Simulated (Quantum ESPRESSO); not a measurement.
**DyBi: band-structure run (part 1 of 2)**

The run: band-structure run of DyBi (Fm-3m, 2 atoms in the cell). Method and program: Kohn-Sham DFT of a periodic cell, PBEsol, SSSP 1.3 efficiency PBE, spin-polarised (Quantum ESPRESSO 7.5).

The structure derives from a Materials Project entry.

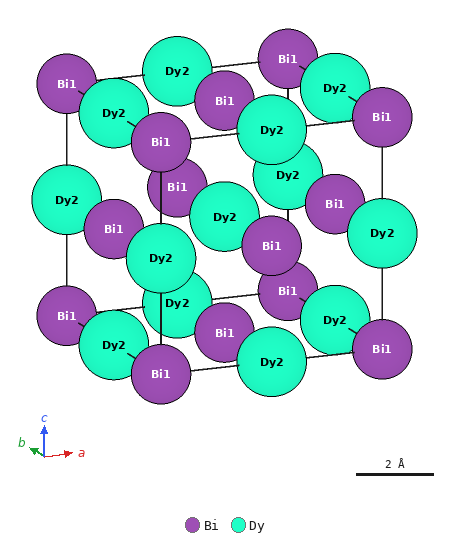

**Figure 1.** The structure (spheres-only view of the cell 4 times as large as that of the calculation, set on its symmetry axes, seen slightly off an axis; atoms are numbered from 1 in the order of the input).

Input
```
&CONTROL
  calculation = 'scf'
  prefix = 'pwscf'
  outdir = './tmp'
  pseudo_dir = './pseudo'
  tprnfor = .true.
  tstress = .true.
  disk_io = 'low'
/
&SYSTEM
  ibrav = 0
  nat = 2
  ntyp = 2
  ecutwfc = 55
  ecutrho = 440
  nbnd = 28
  input_dft = 'pbesol'
  occupations = 'smearing'
  smearing = 'fd'
  degauss = 0.00367493
  nspin = 2
  starting_magnetization(1) = 0
  starting_magnetization(2) = 0.25
/
&ELECTRONS
  conv_thr = 4d-10
  electron_maxstep = 120
  mixing_beta = 0.3
/
ATOMIC_SPECIES
Bi   208.9804 Bi_pbe_v1.uspp.F.UPF
Dy   162.5000 Dy.paw.z_20.atompaw.wentzcovitch.v1.2.upf
CELL_PARAMETERS angstrom
   0.0000000000    3.1547079466    3.1547079466
   3.1547079466    0.0000000000    3.1547079466
   3.1547079466    3.1547079466    0.0000000000
ATOMIC_POSITIONS crystal
Bi     0.0000000000    0.0000000000    0.0000000000
Dy     0.5000000000    0.5000000000    0.5000000000
K_POINTS automatic
7 7 7 0 0 0
```

File bands.in
```
&CONTROL
  calculation = 'bands'
  prefix = 'pwscf'
  outdir = './tmp'
  pseudo_dir = './pseudo'
  disk_io = 'low'
  verbosity = 'high'
/
&SYSTEM
  ibrav = 0
  nat = 2
  ntyp = 2
  ecutwfc = 55
  ecutrho = 440
  nbnd = 28
  input_dft = 'pbesol'
  occupations = 'smearing'
  smearing = 'fd'
  degauss = 0.00367493
  nspin = 2
  starting_magnetization(1) = 0
  starting_magnetization(2) = 0.25
/
&ELECTRONS
  conv_thr = 1d-08
  electron_maxstep = 120
  mixing_beta = 0.3
  diago_full_acc = .true.
  startingwfc = 'random'
/
ATOMIC_SPECIES
Bi   208.9804 Bi_pbe_v1.uspp.F.UPF
Dy   162.5000 Dy.paw.z_20.atompaw.wentzcovitch.v1.2.upf
CELL_PARAMETERS angstrom
   0.0000000000    3.1547079466    3.1547079466
   3.1547079466    0.0000000000    3.1547079466
   3.1547079466    3.1547079466    0.0000000000
ATOMIC_POSITIONS crystal
Bi     0.0000000000    0.0000000000    0.0000000000
Dy     0.5000000000    0.5000000000    0.5000000000
K_POINTS crystal
60
 0.0000000000  0.0000000000  0.0000000000 1
 0.0625000000  0.0000000000  0.0625000000 1
 0.1250000000  0.0000000000  0.1250000000 1
 0.1875000000  0.0000000000  0.1875000000 1
 0.2500000000  0.0000000000  0.2500000000 1
 0.3125000000  0.0000000000  0.3125000000 1
 0.3750000000  0.0000000000  0.3750000000 1
 0.4375000000  0.0000000000  0.4375000000 1
 0.5000000000  0.0000000000  0.5000000000 1
 0.5000000000  0.0625000000  0.5625000000 1
 0.5000000000  0.1250000000  0.6250000000 1
 0.5000000000  0.1875000000  0.6875000000 1
 0.5000000000  0.2500000000  0.7500000000 1
 0.4375000000  0.3125000000  0.7500000000 1
 0.3750000000  0.3750000000  0.7500000000 1
 0.3375000000  0.3375000000  0.6750000000 1
 0.3000000000  0.3000000000  0.6000000000 1
 0.2625000000  0.2625000000  0.5250000000 1
 0.2250000000  0.2250000000  0.4500000000 1
 0.1875000000  0.1875000000  0.3750000000 1
 0.1500000000  0.1500000000  0.3000000000 1
 0.1125000000  0.1125000000  0.2250000000 1
 0.0750000000  0.0750000000  0.1500000000 1
 0.0375000000  0.0375000000  0.0750000000 1
 0.0000000000  0.0000000000  0.0000000000 1
 0.0625000000  0.0625000000  0.0625000000 1
 0.1250000000  0.1250000000  0.1250000000 1
 0.1875000000  0.1875000000  0.1875000000 1
 0.2500000000  0.2500000000  0.2500000000 1
 0.3125000000  0.3125000000  0.3125000000 1
 0.3750000000  0.3750000000  0.3750000000 1
 0.4375000000  0.4375000000  0.4375000000 1
 0.5000000000  0.5000000000  0.5000000000 1
 0.5250000000  0.4500000000  0.5250000000 1
 0.5500000000  0.4000000000  0.5500000000 1
 0.5750000000  0.3500000000  0.5750000000 1
 0.6000000000  0.3000000000  0.6000000000 1
 0.6250000000  0.2500000000  0.6250000000 1
 0.5833333333  0.2500000000  0.6666666667 1
 0.5416666667  0.2500000000  0.7083333333 1
 0.5000000000  0.2500000000  0.7500000000 1
 0.5000000000  0.2857142857  0.7142857143 1
 0.5000000000  0.3214285714  0.6785714286 1
 0.5000000000  0.3571428571  0.6428571429 1
 0.5000000000  0.3928571429  0.6071428571 1
 0.5000000000  0.4285714286  0.5714285714 1
 0.5000000000  0.4642857143  0.5357142857 1
 0.5000000000  0.5000000000  0.5000000000 1
 0.4821428571  0.4821428571  0.5357142857 1
 0.4642857143  0.4642857143  0.5714285714 1
 0.4464285714  0.4464285714  0.6071428571 1
 0.4285714286  0.4285714286  0.6428571429 1
 0.4107142857  0.4107142857  0.6785714286 1
 0.3928571429  0.3928571429  0.7142857143 1
 0.3750000000  0.3750000000  0.7500000000 1
 0.6250000000  0.2500000000  0.6250000000 1
 0.5937500000  0.1875000000  0.5937500000 1
 0.5625000000  0.1250000000  0.5625000000 1
 0.5312500000  0.0625000000  0.5312500000 1
 0.5000000000  0.0000000000  0.5000000000 1
```

Launched with:
```bash
OMP_NUM_THREADS=1 mpirun -n 2 pw.x -nk 2 -in pw.in > pw.out
OMP_NUM_THREADS=1 mpirun -n 2 pw.x -nk 2 -in bands.in > bands.out
```

What the program printed
```
This program is part of the open-source Quantum ESPRESSO suite
     for quantum simulation of materials; please cite
         "P. Giannozzi et al., J. Phys.:Condens. Matter 21 395502 (2009);
         "P. Giannozzi et al., J. Phys.:Condens. Matter 29 465901 (2017);
         "P. Giannozzi et al., J. Chem. Phys. 152 154105 (2020);
          URL
     in publications or presentations arising from this work. More details at

     file Dy.paw.z_20.atompaw.wentzcovitch.v1.2.upf: wavefunction(s)  6S 0P 5D 0D 4F 0F renormalized

     IMPORTANT: XC functional enforced from input :
     Exchange-correlation= PBESOL
                           (   1   4  10   8   0   0   0)
     Any further DFT definition will be discarded
     Please, verify this is what you really want

     Message from routine setup:
     using ibrav=0 with symmetry is DISCOURAGED, use correct ibrav instead

     K-points division:     npool     =       2
     Subspace diagonalization in iterative solution of the eigenvalue problem:
     a serial algorithm will be used

     G-vector sticks info
     --------------------
     sticks:   dense  smooth     PW     G-vecs:    dense   smooth      PW
     Sum        2161    1069    313                66027    23409    3719

     Using Slab Decomposition

     bravais-lattice index     =            0
     lattice parameter (alat)  =       8.4309  a.u.
     unit-cell volume          =     423.7445 (a.u.)^3
     number of atoms/cell      =            2
     number of atomic types    =            2
     number of electrons       =        35.00
     number of Kohn-Sham states=           28
     kinetic-energy cutoff     =      55.0000  Ry
     charge density cutoff     =     440.0000  Ry
     scf convergence threshold =      4.0E-10
     mixing beta               =       0.3000
     number of iterations used =            8  plain     mixing
     Exchange-correlation= PBESOL
                           (   1   4  10   8   0   0   0)

     celldm(1)=   8.430882  celldm(2)=   0.000000  celldm(3)=   0.000000
     celldm(4)=   0.000000  celldm(5)=   0.000000  celldm(6)=   0.000000

     crystal axes: (cart. coord. in units of alat)
               a(1) = (   0.000000   0.707107   0.707107 )
               a(2) = (   0.707107   0.000000   0.707107 )
               a(3) = (   0.707107   0.707107   0.000000 )

     reciprocal axes: (cart. coord. in units 2 pi/alat)
               b(1) = ( -0.707107  0.707107  0.707107 )
               b(2) = (  0.707107 -0.707107  0.707107 )
               b(3) = (  0.707107  0.707107 -0.707107 )

     PseudoPot. # 1 for Bi read from file:
     Bi_pbe_v1.uspp.F.UPF
     Pseudo is Ultrasoft + core correction, Zval = 15.0
     Generated by new atomic code, or converted to UPF format
     Using radial grid of  899 points,  6 beta functions with:
                l(1) =   0
                l(2) =   0
                l(3) =   1
                l(4) =   1
                l(5) =   2
                l(6) =   2
     Q(r) pseudized with  6 coefficients,  rinner =    1.000   1.000   1.000
                                                       1.000   1.000

     PseudoPot. # 2 for Dy read from file:
     Dy.paw.z_20.atompaw.wentzcovitch.v1.2.upf
     Pseudo is Projector augmented-wave + core cor, Zval = 20.0
     Generated using ATOMPAW code
     Shape of augmentation charge: BESSEL
     Using radial grid of 1112 points,  8 beta functions with:
                l(1) =   0
                l(2) =   0
                l(3) =   1
                l(4) =   1
                l(5) =   2
                l(6) =   2
                l(7) =   3
                l(8) =   3
     Q(r) pseudized with 0 coefficients

     atomic species   valence    mass     pseudopotential
     Bi               15.00   208.98040     Bi( 1.00)
     Dy               20.00   162.50000     Dy( 1.00)

     Starting magnetic structure
     atomic species   magnetization
     Bi              0.000
     Dy              0.250

     48 Sym. Ops., with inversion, found

   Cartesian axes

     site n.     atom                  positions (alat units)
         1        Bi     tau(   1) = (   0.0000000   0.0000000   0.0000000  )
         2        Dy     tau(   2) = (   0.7071068   0.7071068   0.7071068  )

     number of k points=    20  Fermi-Dirac smearing, width (Ry)=  0.0037
                       cart. coord. in units 2pi/alat
        k(    1) = (   0.0000000   0.0000000   0.0000000), wk =   0.0029155
        k(    2) = (   0.1010153   0.1010153  -0.1010153), wk =   0.0233236
        k(    3) = (   0.2020305   0.2020305  -0.2020305), wk =   0.0233236
        k(    4) = (   0.3030458   0.3030458  -0.3030458), wk =   0.0233236
        k(    5) = (   0.2020305  -0.0000000   0.0000000), wk =   0.0174927
        k(    6) = (   0.3030458   0.1010153  -0.1010153), wk =   0.0699708
        k(    7) = (   0.4040610   0.2020305  -0.2020305), wk =   0.0699708
        k(    8) = (  -0.2020305  -0.4040610   0.4040610), wk =   0.0699708
        k(    9) = (  -0.1010153  -0.3030458   0.3030458), wk =   0.0699708
        k(   10) = (  -0.0000000  -0.2020305   0.2020305), wk =   0.0349854
        k(   11) = (   0.4040610  -0.0000000   0.0000000), wk =   0.0174927
        k(   12) = (   0.5050763   0.1010153  -0.1010153), wk =   0.0699708
        k(   13) = (  -0.1010153  -0.5050763   0.5050763), wk =   0.0699708
        k(   14) = (   0.0000000  -0.4040610   0.4040610), wk =   0.0349854
        k(   15) = (   0.6060915  -0.0000000   0.0000000), wk =   0.0174927
        k(   16) = (  -0.0000000  -0.6060915   0.6060915), wk =   0.0349854
        k(   17) = (   0.4040610   0.2020305   0.0000000), wk =   0.0699708
        k(   18) = (  -0.2020305  -0.4040610   0.6060915), wk =   0.1399417
        k(   19) = (  -0.1010153  -0.5050763   0.7071068), wk =   0.0699708
        k(   20) = (   0.0000000  -0.4040610   0.6060915), wk =   0.0699708

     Dense  grid:    66027 G-vectors     FFT dimensions: (  60,  60,  60)

     Smooth grid:    23409 G-vectors     FFT dimensions: (  40,  40,  40)

     Check: negative core charge=   -0.000002
     Generating pointlists ...
     new r_m :   0.2917 (alat units)  2.4591 (a.u.) for type    1
     new r_m :   0.2917 (alat units)  2.4591 (a.u.) for type    2

     Initial potential from superposition of free atoms

     starting charge      33.9961, renormalised to      35.0000

     negative rho (up, down):  2.144E-02 2.154E-02
     Starting wfcs are   41 randomized atomic wfcs
     Checking if some PAW data can be deallocated...

     Self-consistent Calculation

     iteration #  1     ecut=    55.00 Ry     beta= 0.30
     Davidson diagonalization with overlap
     ethr =  1.00E-02,  avg # of iterations =  6.2

     negative rho (up, down):  2.178E-02 2.195E-02

     total energy              =    -952.03468360 Ry
     estimated scf accuracy    <       4.69581314 Ry

     total magnetization       =     7.25 Bohr mag/cell
     absolute magnetization    =     7.33 Bohr mag/cell

     iteration #  2     ecut=    55.00 Ry     beta= 0.30
     Davidson diagonalization with overlap
     ethr =  1.00E-02,  avg # of iterations =  2.0

     negative rho (up, down):  2.144E-02 2.157E-02

     total energy              =    -953.17002349 Ry
     estimated scf accuracy    <      19.87888475 Ry

     total magnetization       =     0.32 Bohr mag/cell
     absolute magnetization    =     0.34 Bohr mag/cell

     iteration #  3     ecut=    55.00 Ry     beta= 0.30
     Davidson diagonalization with overlap
     ethr =  1.00E-02,  avg # of iterations =  2.0

     negative rho (up, down):  2.188E-02 2.199E-02

     total energy              =    -954.22046417 Ry
     estimated scf accuracy    <       0.11523745 Ry

     total magnetization       =     5.00 Bohr mag/cell
     absolute magnetization    =     5.05 Bohr mag/cell

     iteration #  4     ecut=    55.00 Ry     beta= 0.30
     Davidson diagonalization with overlap
     ethr =  3.29E-04,  avg # of iterations =  3.2

     negative rho (up, down):  2.248E-02 2.263E-02

     total energy              =    -954.20620612 Ry
     estimated scf accuracy    <       0.20419762 Ry

     total magnetization       =     5.14 Bohr mag/cell
     absolute magnetization    =     5.24 Bohr mag/cell

     iteration #  5     ecut=    55.00 Ry     beta= 0.30
     Davidson diagonalization with overlap
     ethr =  3.29E-04,  avg # of iterations =  1.4

     negative rho (up, down):  2.257E-02 2.269E-02

     total energy              =    -954.22921126 Ry
     estimated scf accuracy    <       0.00449778 Ry

     total magnetization       =     4.80 Bohr mag/cell
     absolute magnetization    =     4.80 Bohr mag/cell

     iteration #  6     ecut=    55.00 Ry     beta= 0.30
     Davidson diagonalization with overlap
     ethr =  1.29E-05,  avg # of iterations =  4.3

     negative rho (up, down):  2.260E-02 2.268E-02

     total energy              =    -954.23287048 Ry
     estimated scf accuracy    <       0.00412165 Ry

     total magnetization       =     4.80 Bohr mag/cell
     absolute magnetization    =     4.80 Bohr mag/cell

     iteration #  7     ecut=    55.00 Ry     beta= 0.30
     Davidson diagonalization with overlap
     ethr =  1.18E-05,  avg # of iterations =  1.1

     negative rho (up, down):  2.262E-02 2.270E-02

     total energy              =    -954.23139937 Ry
     estimated scf accuracy    <       0.00204282 Ry

     total magnetization       =     4.81 Bohr mag/cell
     absolute magnetization    =     4.81 Bohr mag/cell

     iteration #  8     ecut=    55.00 Ry     beta= 0.30
     Davidson diagonalization with overlap
     ethr =  5.84E-06,  avg # of iterations =  1.6

     negative rho (up, down):  2.282E-02 2.280E-02

     total energy              =    -954.17624227 Ry
     estimated scf accuracy    <       0.00184431 Ry

     total magnetization       =     4.82 Bohr mag/cell
     absolute magnetization    =     4.82 Bohr mag/cell

     iteration #  9     ecut=    55.00 Ry     beta= 0.30
     Davidson diagonalization with overlap
     ethr =  5.27E-06,  avg # of iterations =  3.0

     negative rho (up, down):  2.282E-02 2.280E-02

     total energy              =    -954.24728744 Ry
     estimated scf accuracy    <       0.01962053 Ry

     total magnetization       =     4.64 Bohr mag/cell
     absolute magnetization    =     4.65 Bohr mag/cell

     iteration # 10     ecut=    55.00 Ry     beta= 0.30
     Davidson diagonalization with overlap
     ethr =  5.27E-06,  avg # of iterations =  1.0

     negative rho (up, down):  2.276E-02 2.277E-02

     total energy              =    -954.24574102 Ry
     estimated scf accuracy    <       0.01749714 Ry

     total magnetization       =     4.65 Bohr mag/cell
     absolute magnetization    =     4.66 Bohr mag/cell

     iteration # 11     ecut=    55.00 Ry     beta= 0.30
     Davidson diagonalization with overlap
     ethr =  5.27E-06,  avg # of iterations =  1.0

     negative rho (up, down):  2.255E-02 2.253E-02

     total energy              =    -954.11027459 Ry
     estimated scf accuracy    <       0.01272408 Ry

     total magnetization       =     4.68 Bohr mag/cell
     absolute magnetization    =     4.70 Bohr mag/cell

     iteration # 12     ecut=    55.00 Ry     beta= 0.30
     Davidson diagonalization with overlap
     ethr =  5.27E-06,  avg # of iterations =  3.5

     negative rho (up, down):  2.272E-02 2.270E-02

     total energy              =    -954.24456457 Ry
     estimated scf accuracy    <       0.00066221 Ry

     total magnetization       =     4.81 Bohr mag/cell
     absolute magnetization    =     4.81 Bohr mag/cell

     iteration # 13     ecut=    55.00 Ry     beta= 0.30
     Davidson diagonalization with overlap
     ethr =  1.89E-06,  avg # of iterations =  2.7

     negative rho (up, down):  2.271E-02 2.269E-02

     total energy              =    -954.24535256 Ry
     estimated scf accuracy    <       0.00030234 Ry

     total magnetization       =     4.82 Bohr mag/cell
     absolute magnetization    =     4.82 Bohr mag/cell

     iteration # 14     ecut=    55.00 Ry     beta= 0.30
     Davidson diagonalization with overlap
     ethr =  8.64E-07,  avg # of iterations =  1.1

     negative rho (up, down):  2.283E-02 2.280E-02

     total energy              =    -954.23299012 Ry
     estimated scf accuracy    <       0.00026727 Ry

     total magnetization       =     4.82 Bohr mag/cell
     absolute magnetization    =     4.82 Bohr mag/cell

     iteration # 15     ecut=    55.00 Ry     beta= 0.30
     Davidson diagonalization with overlap
     ethr =  7.64E-07,  avg # of iterations =  2.9

     negative rho (up, down):  2.278E-02 2.278E-02

     total energy              =    -954.23911781 Ry
     estimated scf accuracy    <       0.00059546 Ry

     total magnetization       =     4.83 Bohr mag/cell
     absolute magnetization    =     4.83 Bohr mag/cell

     iteration # 16     ecut=    55.00 Ry     beta= 0.30
     Davidson diagonalization with overlap
     ethr =  7.64E-07,  avg # of iterations =  2.0

     negative rho (up, down):  2.278E-02 2.278E-02

     total energy              =    -954.24446322 Ry
     estimated scf accuracy    <       0.00054393 Ry

     total magnetization       =     4.83 Bohr mag/cell
     absolute magnetization    =     4.83 Bohr mag/cell

     iteration # 17     ecut=    55.00 Ry     beta= 0.30
     Davidson diagonalization with overlap
     ethr =  7.64E-07,  avg # of iterations =  2.4

     negative rho (up, down):  2.280E-02 2.279E-02

     total energy              =    -954.23977316 Ry
     estimated scf accuracy    <       0.00014723 Ry

     total magnetization       =     4.82 Bohr mag/cell
     absolute magnetization    =     4.82 Bohr mag/cell

     iteration # 18     ecut=    55.00 Ry     beta= 0.30
     Davidson diagonalization with overlap
     ethr =  4.21E-07,  avg # of iterations =  2.4

     negative rho (up, down):  2.276E-02 2.276E-02

     total energy              =    -954.24217213 Ry
     estimated scf accuracy    <       0.00055463 Ry

     total magnetization       =     4.83 Bohr mag/cell
     absolute magnetization    =     4.83 Bohr mag/cell

     iteration # 19     ecut=    55.00 Ry     beta= 0.30
     Davidson diagonalization with overlap
     ethr =  4.21E-07,  avg # of iterations =  1.5

     negative rho (up, down):  2.278E-02 2.277E-02

     total energy              =    -954.24081790 Ry
     estimated scf accuracy    <       0.00060230 Ry

     total magnetization       =     4.83 Bohr mag/cell
     absolute magnetization    =     4.83 Bohr mag/cell

     iteration # 20     ecut=    55.00 Ry     beta= 0.30
     Davidson diagonalization with overlap
     ethr =  4.21E-07,  avg # of iterations =  1.5

     negative rho (up, down):  2.277E-02 2.278E-02

     total energy              =    -954.24573612 Ry
     estimated scf accuracy    <       0.00062714 Ry

     total magnetization       =     4.83 Bohr mag/cell
     absolute magnetization    =     4.83 Bohr mag/cell

     iteration # 21     ecut=    55.00 Ry     beta= 0.30
     Davidson diagonalization with overlap
     ethr =  4.21E-07,  avg # of iterations =  3.0

     negative rho (up, down):  2.278E-02 2.278E-02

     total energy              =    -954.24658007 Ry
     estimated scf accuracy    <       0.00000623 Ry

     total magnetization       =     4.81 Bohr mag/cell
     absolute magnetization    =     4.82 Bohr mag/cell

     iteration # 22     ecut=    55.00 Ry     beta= 0.30
     Davidson diagonalization with overlap
     ethr =  1.78E-08,  avg # of iterations =  3.3

     negative rho (up, down):  2.280E-02 2.277E-02
```

The PBEsol band structure behind this (2 atoms in its input) took 4.7 min on 2 MPI ranks of Arm Neoverse V1. The host was shared, so the time is rough.
